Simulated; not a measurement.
AlSiH2O (charge −1): single-point calculation

AlSiH2O, charge −1, computed with RKS wB97M-V/def2-TZVPPD.

The geometry comes from this level: PBE0-D4/def2-TZVPD.

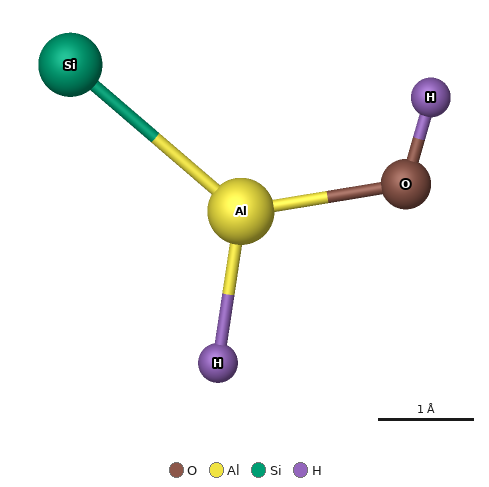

**Figure 1.** The structure as given in the input (ball-and-stick view, seen on its broad side). Sticks mark near contacts. Bond lengths as drawn: Al–H 1.63 Å, Al–O 1.76 Å, Al–Si 2.38 Å and H–O 0.96 Å.

### Summary

| quantity | value |
| --- | --- |
| outcome | converged |
| total energy | −16553.9012 eV |
| SCF solution under orbital rotations | stable |
| hardware | 2 threads of Arm Neoverse V2, 23 GiB of memory available, shared host |
| wall time | 22 s (CPU time 42 s) |
| peak memory | 0.54 GiB |

### The input
```yaml
crystal:
  periodic: [false, false, false]
  atoms:
    - {symbol: O, position_ang: [-1.320474, -0.030567, 1.429313]}
    - {symbol: Al, position_ang: [-0.212127, -0.565636, 0.171347]}
    - {symbol: Si, position_ang: [1.933328, 0.273186, -0.421695]}
    - {symbol: H, position_ang: [-0.903969, -1.818050, -0.602398]}
    - {symbol: H, position_ang: [-1.015024, 0.708519, 1.954693]}
basis:
  gaussian: {orbitals: "def2-TZVPPD.json"}
total_charge: -1
hamiltonian: {xc: {name: wB97M-V}}
```

Run as:
```bash
dft run in.yaml --threads 2 --pin off --events-out ev --progress --plain --max-ram 4352MiB
```

### What the program printed
```
Functional definition: wB97M-V
  name "wB97M-V"
  cite "Mardirossian & Head-Gordon, J. Chem. Phys. 144, 214110 (2016) doi:10.1063/1.4952647"
  cite "Becke, J. Chem. Phys. 107, 8554 (1997) doi:10.1063/1.475007"
  cite "Vydrov & Van Voorhis, J. Chem. Phys. 133, 244103 (2010) doi:10.1063/1.3521275"
  # Of w^i u^j: cxij and so on, Table III.
  parameter omega = 0.3/bohr
  parameter cx = 0.15
  parameter cx01 = 1.007
  parameter cx10 = 0.259
  parameter css00 = 0.443
  parameter css04 = -1.437
  parameter css10 = -4.535
  parameter css20 = -3.390
  parameter css43 = 4.278
  parameter cos00 = 1.000
  parameter cos10 = 1.358
  parameter cos20 = 2.924
  parameter cos21 = -8.812
  parameter cos60 = -1.390
  parameter cos61 = 9.142
  parameter b = 6.0
  parameter c = 0.01
  gx(w, u) = 1 - cx + cx01*u + cx10*w
  gss(w, u) = css00 + css04*u^4 + css10*w + css20*w^2 + css43*w^4*u^3
  gos(w, u) = cos00 + cos10*w + (cos20 + cos21*u)*w^2 + (cos60 + cos61*u)*w^6
  exchange = spin_sum(e_x_unif_sr(omega)*gx(b97_w, b97_u_x)) + cx*exact_x_sr(omega) + exact_x_lr(omega)
  correlation = spin_sum(e_c_pw_mod_same_spin*gss(b97_w, b97_u_same))
      + integral(e_c_pw_mod_opposite_spin*gos(b97_w_opposite, b97_u_opposite)) + vv10(b, c)
913 factors; their error is unknown
254 factors; integrals over basis functions are off by at most 4.5e-5 eV
mean field evaluation 1: about -16552.9698 eV, gradient 1.6e1 eV
mean field evaluation 2: about -16553.5959 eV, gradient 1.2e1 eV
mean field evaluation 4: about -16553.8702 eV, gradient 1.2e0 eV
mean field evaluation 8: about -16553.8796 eV, gradient 4.9e-2 eV
mean field evaluation 16: about -16553.9012 eV, gradient 1.2e-3 eV
mean field evaluation 32: about -16553.9012 eV, gradient 2.2e-5 eV
mean field -16553.90115833 eV, -608.3446469315 hartree, gradient 2.2e-5 eV, S^2 0.000000; 2 other end points of the search recorded, 0 dependent functions left out
reference -16553.90121503 eV, -608.3446490152 hartree; 19, 19 occupied and 151, 151 virtual orbitals, 913 factors
Total energy: -16553.90121503 eV, -608.3446490152 hartree
```
